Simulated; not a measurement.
# Heat capacity of Pt from its phonons

Pt, cubic, space group Fm3̄m (No. 225), with a = 3.918 Å. The phonons behind the curve were computed with PBEsol from force constants that density-functional perturbation theory gave on 4 × 4 × 4 wavevectors (a plane-wave cutoff of 420 eV and 24 × 24 × 24 k-points), at the computed lattice constants.

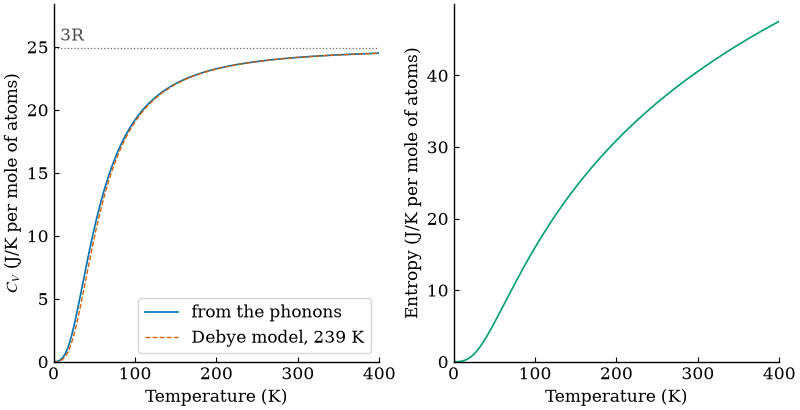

At 300 K the heat capacity is 24.2 J/K per mole of atoms, 97 % of the classical 3R = 24.9. It passes half of the classical value at 57 K. The highest phonon frequency is 198 cm⁻¹, which corresponds to 285 K: far below that temperature the stiffest modes are hardly excited. The dashed line is a Debye model with 239 K, taken from the second moment of the spectrum. It departs most near 35 K, where it is 0.9 J/K lower than the sum over the computed modes. The vibrational entropy at 300 K is 40.6 J/K per mole of atoms. All of this is harmonic, at constant volume.

Measured cost: 4.5 min on 4 threads of Arm Neoverse V2, shared host (DFPT phonons, PBEsol, Pt, 1 atom, k-mesh 24×24×24, cutoff 420 eV, q-mesh 4×4×4).
